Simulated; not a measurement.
Run report: KCoF₃, single-point calculation

The run: single-point calculation of KCoF₃ (Pm-3m, 5 atoms in the cell). Method and program: DFT PBE, scalar-relativistic, plane waves, PAW, spin-polarised.

The structure derives from an entry of the Crystallography Open Database. Figures and captions count atoms from 1; the log counts them from 0 in places.

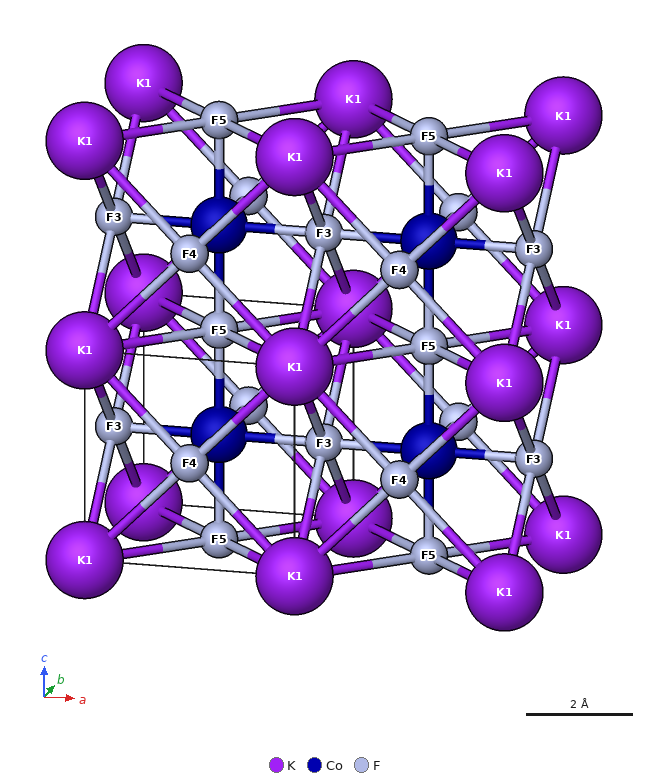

Figure 1. The input geometry (ball-and-stick view of the cell of the calculation, repeated 2 × 1 × 2, seen slightly off an axis; atoms are numbered from 1 in the order of the input). An atom can appear more than once, as a periodic image.

### The input
```yaml
crystal:
  lattice:
    - [4.1508438001, 0.0, 0.0]
    - [0.0, 4.1508438001, 0.0]
    - [0.0, 0.0, 4.1508438001]
  atoms:
    - { symbol: K, position: [0.0, 0.0, 0.0] }
    - { symbol: Co, position: [0.5, 0.5, 0.5], spin: 2.57 }
    - { symbol: F, position: [0.0, 0.5, 0.5], spin: 0.08 }
    - { symbol: F, position: [0.5, 0.0, 0.5], spin: 0.08 }
    - { symbol: F, position: [0.5, 0.5, 0.0], spin: 0.08 }
magnetization:
  spin_polarized: true
basis:
  ecutwfc: 420
  fft_grid_basis: typed
kpoints:
  mp_grid: { grid: [6, 6, 6] }
hamiltonian:
  xc: pbe
  pseudopotentials: { kind: paw }
scf:
  occupations: { method: gaussian, width: 0.05 }
output:
  forces: true
  stress: true
  eigenvalues: true
  bader: true
  write_density: true
  volumetric_format: npy
  populations: true
  elf: true
```

Launched with:
```bash
dft run input.yaml --threads 2 --pin off --max-ram 4096MiB --backend cpu --events-out ev --progress --plain --runs-dir out
```

### What the program printed
```
Engine: dft, aarch64-unknown-linux-gnu
Pseudopotentials: kind: paw
Pseudopotential: K, paw, valence charge 9, recommended cutoff 420 eV (normal), K.paw
Pseudopotential: Co, paw, valence charge 17, recommended cutoff 420 eV (normal), Co.paw
Pseudopotential: F, paw, valence charge 7, recommended cutoff 420 eV (normal), F.paw
Functional definition: PBE
  parameter kappa = 0.804
  parameter beta = 0.06672455060314922
  exchange = pbe_x(kappa = kappa, mu = beta*pi^2/3)
  correlation = pbe_c(beta = beta)
Crystal: 5 atoms, lattice volume = 71.517 Å³
Basis set: ecut = 420 eV, 1365 PW (Γ), exchange–correlation on 60×60×60 points (8 copies of the dense FFT grid, shifted against one another)
Bands: 30, of which v1, the nominal top of the filled ones, is band 24 counted from 1 (23 counted from 0)
Symmetry: 48 space group operations
Space group: Pm-3m (ITA 221), of the structure as read, at distance tolerance 4.2e-5 Å
Magnetic group: BNS 221.92 (UNI 1594), of the structure as read, at distance tolerance 4.2e-5 Å
k-points: 20 of 216
Non-local potential: K, projectors of the file, l = 0: 3, l = 1: 2, l = 2: 2
Non-local potential: Co, projectors of the file, l = 0: 3, l = 1: 2, l = 2: 3, l = 3: 1
Non-local potential: F, projectors of the file, l = 0: 2, l = 1: 2, l = 2: 1
PAW form: soft (Blöchl's): semilocal exchange-correlation on the pseudo side does not see the compensation charge
PAW one-centre angular grid: K, 110 points (default); XC on 64 Gauss nodes
PAW one-centre angular grid: Co, 590 points (default); XC on 64 Gauss nodes
PAW one-centre angular grid: F, 110 points (default); XC on 64 Gauss nodes
Initial density: superposition of atomic densities (chi_scale 0.1, normalization cell, long waves kept (reshape's long-wave potential 0.00 eV rms))
Starting moments: Σ|m| = 2.81 μB on 4 of 5 sites
Initial wavefunctions: pseudopotential atomic-orbital guess
Functional: x = pbe(κ = 0.804, μ = 0.2195149727645171), c = pbe(β = 0.06672455060314922)
SCF iter   1: F=—  HF=-9099.193425 eV  |F-HF|=—  |Δ(HF+E_count)|=         —  Δρ=2.39e-1 (↑1.20e-1 ↓2.39e-1)  dr2=6.81e1  dr2_m=3.30e0  M=1.694 μB ∫|m|=1.695 μB  β_m=0.30  ethr=3.10e-3  ⟨swp⟩=6.5  Hψ=5296  notcnv=0
Mixer restart at iter 1: flushing history
preconditioner: auto → Kerker (q_TF=auto, 2.544 Å⁻¹)  [metal: Δε(μ)=0.003 eV  Ē_g=12.803 eV  σ=0.050 eV  W_gap=0.03  n_scr=18 (ndim 8)  ℏωp=26.7 eV  f_vac=0.022  D(μ)=9.68/eV (n_scr^D=146)]
spin=Collinear: Kerker preconditioning applied to the charge; magnetization (m = ρ↑ − ρ↓) channel mixes plain (no charge-response kernel on spin).
SCF iter   2: F=—  HF=-9091.046888 eV  |F-HF|=—  |Δ(HF+E_count)|=         —  Δρ=6.74e-2 (↑4.22e-2 ↓6.74e-2)  dr2=8.26e0  dr2_m=4.19e-1  M=1.752 μB ∫|m|=1.754 μB  β_m=0.30  ethr=3.10e-3  ⟨swp⟩=3.7  Hψ=3109  notcnv=0  defer=59
Mixer restart at iter 2: flushing history
SCF iter   3: F=—  HF=-9089.938853 eV  |F-HF|=—  |Δ(HF+E_count)|=    1.11e0  Δρ=3.55e-2 (↑3.28e-2 ↓3.55e-2)  dr2=2.30e0  dr2_m=3.07e-1  M=2.490 μB ∫|m|=2.493 μB  β_m=0.37  ethr=3.10e-3  ⟨swp⟩=3.4  Hψ=2260  notcnv=0  defer=59
SCF iter   4: F=—  HF=-9090.248724 eV  |F-HF|=—  |Δ(HF+E_count)|=   3.10e-1  Δρ=4.11e-2 (↑3.29e-2 ↓4.11e-2)  dr2=7.40e-1  dr2_m=7.00e-1  M=2.914 μB ∫|m|=2.921 μB  β_m=0.68  ethr=3.10e-3  ⟨swp⟩=2.3  Hψ=1865  notcnv=0  defer=62
SCF iter   5: F=—  HF=-9091.286631 eV  |F-HF|=—  |Δ(HF+E_count)|=    1.04e0  Δρ=4.32e-2 (↑1.36e-2 ↓4.32e-2)  dr2=7.20e-1  dr2_m=3.11e-1  M=3.000 μB ∫|m|=3.019 μB  β_m=0.58  ethr=1.57e-3  ⟨swp⟩=3.2  Hψ=2287  notcnv=0  defer=59
SCF iter   6: F=—  HF=-9091.457445 eV  |F-HF|=—  |Δ(HF+E_count)|=   1.71e-1  Δρ=1.93e-2 (↑8.72e-3 ↓1.93e-2)  dr2=1.22e-1  dr2_m=1.10e-1  M=3.000 μB ∫|m|=3.021 μB  β_m=0.61  ethr=1.53e-3  ⟨swp⟩=2.1  Hψ=2586  notcnv=0  defer=59
SCF iter   7: F=—  HF=-9091.521673 eV  |F-HF|=—  |Δ(HF+E_count)|=   6.42e-2  Δρ=8.55e-3 (↑3.36e-3 ↓8.55e-3)  dr2=3.89e-2  dr2_m=1.92e-2  M=3.000 μB ∫|m|=3.022 μB  β_m=0.80  ethr=2.60e-4  ⟨swp⟩=2.6  Hψ=2231  notcnv=0  defer=59
SCF iter   8: F=—  HF=-9091.521253 eV  |F-HF|=—  |Δ(HF+E_count)|=   4.20e-4  Δρ=1.46e-3 (↑1.11e-3 ↓1.46e-3)  dr2=4.87e-3  dr2_m=7.62e-5  M=3.000 μB ∫|m|=3.020 μB  β_m=0.90  ethr=8.28e-5  ⟨swp⟩=2.9  Hψ=2168  notcnv=0  defer=59
SCF iter   9: F=—  HF=-9091.520480 eV  |F-HF|=—  |Δ(HF+E_count)|=   7.72e-4  Δρ=1.07e-3 (↑8.56e-4 ↓1.07e-3)  dr2=1.80e-3  dr2_m=2.18e-4  M=3.000 μB ∫|m|=3.020 μB  β_m=0.92  ethr=1.04e-5  ⟨swp⟩=2.2  Hψ=2050  notcnv=0  defer=59
SCF iter  10: F=—  HF=-9091.519922 eV  |F-HF|=—  |Δ(HF+E_count)|=   5.58e-4  Δρ=1.11e-3 (↑8.99e-4 ↓1.11e-3)  dr2=1.58e-4  dr2_m=6.17e-4  M=3.000 μB ∫|m|=3.020 μB  β_m=0.96  ethr=3.82e-6  ⟨swp⟩=2.1  Hψ=1866  notcnv=0  defer=59
SCF iter  11: F=—  HF=-9091.520005 eV  |F-HF|=—  |Δ(HF+E_count)|=   8.24e-5  Δρ=3.90e-4 (↑1.48e-4 ↓3.90e-4)  dr2=6.89e-5  dr2_m=3.82e-5  M=3.000 μB ∫|m|=3.020 μB  β_m=0.87  ethr=3.37e-7  ⟨swp⟩=2.1  Hψ=2139  notcnv=0  defer=59
SCF iter  12: F=—  HF=-9091.519402 eV  |F-HF|=—  |Δ(HF+E_count)|=   6.02e-4  Δρ=6.59e-5 (↑3.38e-5 ↓6.59e-5)  dr2=5.52e-6  dr2_m=6.26e-7  M=3.000 μB ∫|m|=3.020 μB  β_m=0.94  ethr=1.47e-7  ⟨swp⟩=2.0  Hψ=1997  notcnv=0  defer=59
SCF iter  13: F=—  HF=-9091.519403 eV  |F-HF|=—  |Δ(HF+E_count)|=   1.33e-7  Δρ=7.87e-6 (↑7.87e-6 ↓5.43e-6)  dr2=9.20e-8  dr2_m=8.69e-9  M=3.000 μB ∫|m|=3.020 μB  β_m=0.97  ethr=1.17e-8  ⟨swp⟩=2.0  Hψ=1940  notcnv=0  defer=59
iter 14 met the thresholds in force, and the SCF goes on: an eigenvalue changes by 0.67 meV, over its tolerance of 0.50 meV (output.eigenvalues, Limitations)
SCF iter  14: F=-9091.519403 eV  HF=-9091.519403 eV  |F-HF|=7.79e-8  |Δ(HF+E_count)|=   2.94e-7  Δρ=3.29e-6 (↑2.84e-6 ↓3.29e-6)  dr2=2.74e-8  dr2_m=1.69e-10  M=3.000 μB ∫|m|=3.020 μB  β_m=0.98  ethr=1.96e-10  ⟨swp⟩=8.7  Hψ=5287  notcnv=0
SCF iter  15: F=-9091.519403 eV  HF=-9091.519403 eV  |F-HF|=2.96e-10  |Δ(HF+E_count)|=   9.59e-8  Δρ=3.99e-7 (↑3.55e-7 ↓3.99e-7)  dr2=4.42e-10  dr2_m=1.07e-11  M=3.000 μB ∫|m|=3.020 μB  ethr=5.84e-11  ⟨swp⟩=2.6  Hψ=3780  notcnv=0
SCF 1 converged in 15 iterations: F = -9091.519403 eV  dr2 = 4.42e-10
  greatest PAW one-centre occupation: 1.004 electrons in one spin orbital (limit 2), on the Co atom at site 1 (counted from 0), in its partial waves of l = 1
Symmetry: 12 space group operations
k-points: 32 of 216
Initial density: read from a saved state, or passed on in memory by an earlier SCF of this step, an earlier step, the calling program or the single point that the run made first
Starting moments: Σ|m| = 2.81 μB on 4 of 5 sites; this step starts from the density that it was given
Initial wavefunctions: those read from a saved state, or passed on in memory by an earlier step or the calling program
iter 1 solved again at ethr=1.00e-12 eV; its pass at ethr=2.13e-6 eV (dr2=4.39e-10 eV) is discarded
SCF iter   1: F=—  HF=-9091.519403 eV  |F-HF|=—  |Δ(HF+E_count)|=         —  Δρ=3.98e-7 (↑3.54e-7 ↓3.98e-7)  dr2=4.39e-10  dr2_m=1.07e-11  M=3.000 μB ∫|m|=3.020 μB  ethr=1.00e-12  ⟨swp⟩=1.0  Hψ=9493  notcnv=0
preconditioner: auto → Kerker (q_TF=auto, 2.544 Å⁻¹)  [metal: Δε(μ)=0.051 eV  Ē_g=14.470 eV  σ=0.050 eV  W_gap=0.49  n_scr=18 (ndim 8)  ℏωp=26.7 eV  f_vac=0.083  D(μ)=5.51/eV (n_scr^D=80)]
spin=Collinear: Kerker preconditioning applied to the charge; magnetization (m = ρ↑ − ρ↓) channel mixes plain (no charge-response kernel on spin).
SCF iter   2: F=—  HF=-9091.594156 eV  |F-HF|=—  |Δ(HF+E_count)|=   7.48e-2  Δρ=1.32e-3 (↑1.32e-3 ↓9.63e-4)  dr2=8.52e-4  dr2_m=4.40e-4  M=3.000 μB ∫|m|=3.026 μB  ethr=2.13e-6  ⟨swp⟩=1.0  Hψ=10252  notcnv=0
preconditioner: auto → Resta (q_TF=auto, 2.544 Å⁻¹)  ε∞=4.4  [insulator: Δε(μ)=0.080 eV  Ē_g=14.512 eV  σ=0.050 eV  W_gap=0.53  n_scr=18 (ndim 8)  ℏωp=26.7 eV  f_vac=0.083  D(μ)=0.23/eV (n_scr^D=0)  ε∞_Penn≈4.4]
spin=Collinear: Resta preconditioning applied to the charge; magnetization (m = ρ↑ − ρ↓) channel mixes plain (no charge-response kernel on spin).
SCF iter   3: F=—  HF=-9091.594774 eV  |F-HF|=—  |Δ(HF+E_count)|=   6.19e-4  Δρ=2.03e-4 (↑5.72e-5 ↓2.03e-4)  dr2=1.10e-5  dr2_m=7.97e-6  M=3.000 μB ∫|m|=3.025 μB  ethr=2.13e-6  ⟨swp⟩=1.0  Hψ=5080  notcnv=0
SCF iter   4: F=—  HF=-9091.594777 eV  |F-HF|=—  |Δ(HF+E_count)|=   2.73e-6  Δρ=9.46e-6 (↑9.46e-6 ↓7.06e-6)  dr2=4.52e-8  dr2_m=1.87e-8  M=3.000 μB ∫|m|=3.025 μB  ethr=2.13e-10  ⟨swp⟩=2.6  Hψ=5699  notcnv=0
SCF iter   5: F=-9091.594777 eV  HF=-9091.594777 eV  |F-HF|=4.38e-9  |Δ(HF+E_count)|=   6.32e-9  Δρ=2.10e-6 (↑1.71e-6 ↓2.10e-6)  dr2=4.63e-9  dr2_m=1.76e-10  M=3.000 μB ∫|m|=3.025 μB  ethr=1.75e-10  ⟨swp⟩=1.0  Hψ=4938  notcnv=0
SCF iter   6: F=-9091.594777 eV  HF=-9091.594777 eV  |F-HF|=4.34e-9  |Δ(HF+E_count)|=  1.82e-11  Δρ=2.09e-6 (↑1.71e-6 ↓2.09e-6)  dr2=4.60e-9  dr2_m=1.78e-10  M=3.000 μB ∫|m|=3.025 μB  ethr=9.85e-12  ⟨swp⟩=1.0  Hψ=5601  notcnv=0
SCF 2 converged in 6 iterations: F = -9091.594777 eV  dr2 = 4.60e-9
iter 1 solved again at ethr=9.76e-12 eV; its pass at ethr=3.10e-3 eV (dr2=4.59e-9 eV) is discarded
SCF iter   1: F=—  HF=-9091.594777 eV  |F-HF|=—  |Δ(HF+E_count)|=         —  Δρ=2.08e-6 (↑1.71e-6 ↓2.08e-6)  dr2=4.58e-9  dr2_m=1.79e-10  M=3.000 μB ∫|m|=3.025 μB  β_m=0.30  ethr=9.76e-12  ⟨swp⟩=1.0  Hψ=7277  notcnv=0
preconditioner: auto → Resta (q_TF=auto, 2.544 Å⁻¹)  ε∞=4.4  [insulator: Δε(μ)=0.091 eV  Ē_g=14.523 eV  σ=0.050 eV  W_gap=0.79  n_scr=18 (ndim 8)  ℏωp=26.7 eV  f_vac=0.083  D(μ)=0.08/eV (n_scr^D=0)  ε∞_Penn≈4.4]
spin=Collinear: Resta preconditioning applied to the charge; magnetization (m = ρ↑ − ρ↓) channel mixes plain (no charge-response kernel on spin).
SCF iter   2: F=-9091.594777 eV  HF=-9091.594777 eV  |F-HF|=5.38e-10  |Δ(HF+E_count)|=   1.32e-9  Δρ=9.64e-7 (↑6.75e-7 ↓9.64e-7)  dr2=7.19e-10  dr2_m=1.26e-10  M=3.000 μB ∫|m|=3.025 μB  ethr=9.74e-12  ⟨swp⟩=3.4  Hψ=4378  notcnv=0
SCF 3 converged in 2 iterations: F = -9091.594777 eV  dr2 = 7.19e-10
SCF converged after 2 iterations
Magnetization: 3.0000 μB (25.0000 up, 22.0000 down)
Absolute magnetization: 3.0227 μB (∫|ρ↑−ρ↓|, with the PAW one-centre terms)
Spin contamination: 0.0029 ħ² per cell (⟨S²⟩ above its minimum at these occupations)
Per-site moments (μB) at R_I (Å): [(-0.0007093836182351462, 1.21072454196245), (2.5892086782911856, 0.8561115337706249), (0.07734747643617969, 0.8561115337706249), (0.07734747643617951, 0.8561115337706249), (0.07734747643617963, 0.8561115337706249)]
Free energy (F): -9091.594777 eV
Harris-Foulkes:  -9091.594777 eV  (|F-HF|=5.38e-10)
Internal energy: -9091.594680 eV  (E = F + TS)
E sigma→0 (E₀):  -9091.594729 eV
Entropy (-TS):   -0.000097 eV (-0.019 meV/atom)
Fermi energy:    6.298050 eV
--- Per-component energies (eV) ---
  E_band       = -623.010827
  E_kinetic    = 1312.371402
  E_local      = -6566.011113  (includes V_loc(G=0)·N_el)
  E_nonlocal   = 701.629988
  E_hartree    = 2660.064546
  E_xc         = -528.825847
  E_vxc        = -670.361857  (∫ρ·V_xc dr)
  E_paw        = -2903.008826  (= ΣΔE_a)
  E_vpaw       = -720.772355  (= ΣTr[D̂ρ^β])
  E_aug_tail   = 0.006398  (compensation charges beyond the density's cutoff)
  E_ewald      = -3767.821229
  E_smearing   = -0.000097  (= −TS)
  E_closure    = 0.000000  (closes the sum)
  Σ components = -9091.594777   (vs F -9091.594777, Δ=0.00e0)
--- Forces (eV/Å), atoms counted from 1 ---
  atom   1  K     -0.00000000    -0.00000000    -0.00000000
  atom   2  Co     0.00000000    -0.00000000     0.00000000
  atom   3  F      0.00000000    -0.00000000     0.00000000
  atom   4  F      0.00000000    -0.00000000     0.00000000
  atom   5  F      0.00000000    -0.00000000     0.00000000
  max |Σ_I F_I| component: 1.20e-28 eV/Å
--- Stress (GPa, compression-positive) ---
       -1.050308      -0.012672      -0.012672
       -0.012672      -1.050308      -0.012672
       -0.012672      -0.012672      -1.050308
  P = ⅓ Tr σ = -1.0503 GPa (-10.503 kbar)
--- Band table (eV; the first three rows and the last of 64) ---
  k-point 0 ↑: bands = ["-90.6753", "-54.4212", "-53.7250", "-53.7250", "-23.0467", "-17.2773", "-16.7966", "-16.7966", "-6.5295", "-6.5190", "-6.5190", "0.2982", "0.3298", "0.3298", "2.0951", "2.0951", "2.1426", "2.2351", "2.2748", "2.2748", "2.6930", "3.3513", "3.3513", "3.9702", "3.9702", "8.6207", "12.8003", "12.8003", "14.3807", "15.0202"]
  k-point 1 ↑: bands = ["-90.6753", "-54.4213", "-53.7250", "-53.7250", "-23.0431", "-17.2497", "-16.8154", "-16.7954", "-6.5278", "-6.5157", "-6.5112", "0.0680", "0.3352", "0.3561", "1.8641", "1.9128", "1.9991", "2.0658", "2.1939", "2.2121", "2.8933", "3.3559", "3.7691", "4.0483", "4.1305", "9.0906", "12.9857", "12.9987", "14.4902", "15.0101"]
  k-point 2 ↑: bands = ["-90.6754", "-54.4213", "-53.7252", "-53.7250", "-23.0360", "-17.1867", "-16.8606", "-16.7928", "-6.5316", "-6.5017", "-6.4955", "-0.3857", "0.4010", "0.4199", "1.5123", "1.5408", "1.7220", "1.9746", "2.1497", "2.1573", "3.0869", "3.3604", "4.1183", "4.3417", "4.4008", "10.2785", "12.8851", "13.4183", "14.9698", "15.0034"]
  k-point 31 ↓: bands = ["-87.3834", "-50.9082", "-50.6517", "-50.6517", "-23.0147", "-16.7451", "-16.7434", "-16.7434", "-6.6499", "-6.6400", "-6.6400", "-1.0297", "0.7098", "0.7098", "0.9922", "0.9922", "1.0311", "2.7178", "2.7178", "2.7249", "6.2433", "6.2433", "7.0310", "8.7195", "8.7195", "12.7691", "12.7818", "12.7818", "15.7844", "15.8477"]
--- Löwdin populations: 5 sites ---
  site symbol       q [e]    m [muB]
     0      K      8.1855    -0.0001
     1     Co     15.6509     2.7163
     2      F      7.6661     0.0925
     3      F      7.6661     0.0925
     4      F      7.6661     0.0925
  spilling = 0.003519 (of n_electrons = 47.000000)
--- Bader charges: 5 sites ---
  site symbol  charge [e]  shift [e]    m [muB]
     0      K      0.8903     0.0000    -0.0016
     1     Co      1.4509     0.0017     2.7341
     2      F     -0.7804     0.0006     0.0892
     3      F     -0.7804     0.0006     0.0892
     4      F     -0.7804     0.0006     0.0892
  estimated error of the sums over rays = 1.3e-4 e
```

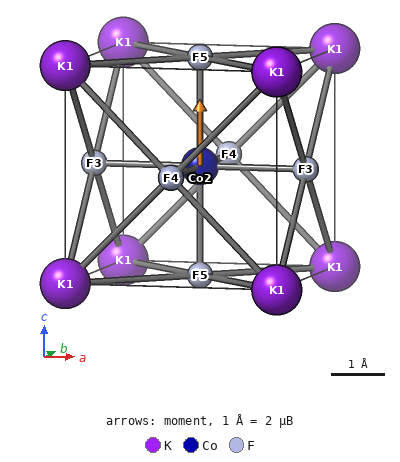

Figure 2. Magnetic moments of the sites as orange arrows (ball-and-stick view of the cell of the calculation, seen slightly off an axis; atoms are numbered from 1 in the order of the input); small moments hardly show. The run is collinear, so the axis drawn is arbitrary. Site moments: Co2 (2.59 μB); all 3 F atoms (0.08 μB). They are counted near the atoms and needn't add up to the moment of the cell.

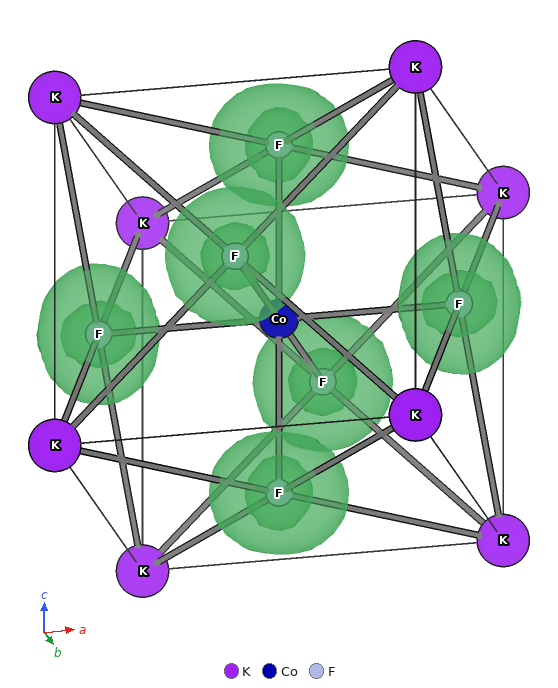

Figure 3. Isosurface of the electron localisation function at 0.75 (green), seen at an oblique angle. Core shells and regions of very low density are left out. Sticks mark near contacts. The outline is the cell set on symmetry axes. Profiles from the grid: Co–F (2.08 Å): the ELF is about 0.10 at the midpoint. K–F (2.94 Å): the ELF is about 0 at the midpoint (a contact without a shared pair). In a PAW calculation such maps are meaningful between the atoms, not at the nuclei.

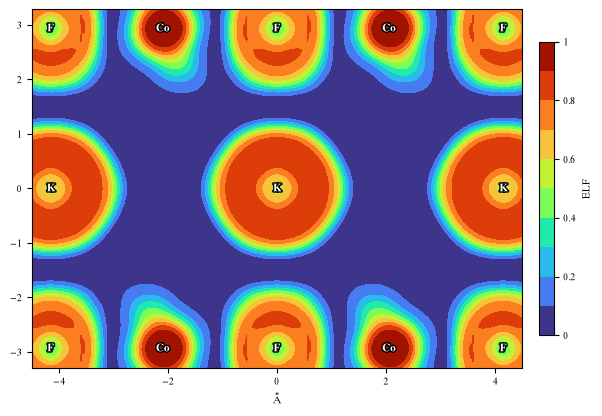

Figure 4. Electron localisation function on the (11̄0) plane of the conventional cell. Atoms in the plane: K, Co and F. Co–F (2.08 Å): the ELF is about 0.10 at the midpoint. The strong features right at K and Co lie inside the PAW spheres (semicore, d or f shells) and say nothing about bonding.

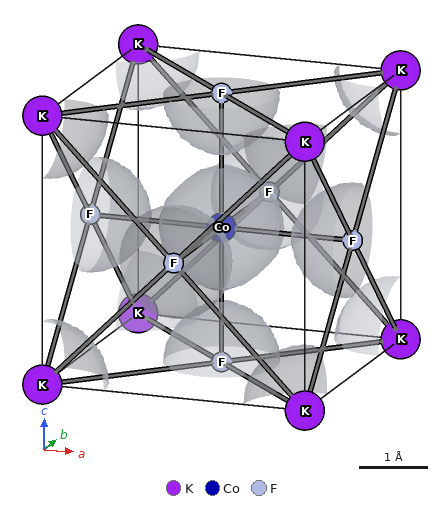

Figure 5. Isosurface of the valence electron density at 0.5 e/Å³ (grey), seen slightly off an axis. Sticks mark near contacts. The outline is the cell set on symmetry axes. At this value the density breaks into separate islands; it holds about 85 % of the electrons treated as valence (semicore included). It is pinched off along the Co–F (2.08 Å) and K–F (2.94 Å) contacts. On the grid the lowest density along these lines, outside the cores, is 0.38 e/Å³ (Co–F, 2.08 Å) and 0.06 e/Å³ (K–F, 2.94 Å).

### Key numbers

```tsv
quantity	value
outcome	converged
space group (tolerance 0.01 Å)	Pm-3m (221)
electrons treated	47
free energy	−9091.5948 eV
Fermi energy	6.298 eV
gap on the k-point mesh	0.09 eV
net moment of the cell	3.00 μB
integrated absolute moment	3.02 μB
pressure	−1.05 GPa
largest force (length of the vector)	under 0.001 eV/Å
hardware	2 threads of Arm Neoverse N1, 98 GiB of memory available, shared host
wall time	91 s (CPU time 3 min)
peak memory	0.6 GiB
```

### Remarks

Semilocal DFT without U tends to delocalise the d electrons of such compounds and to underestimate the gap.
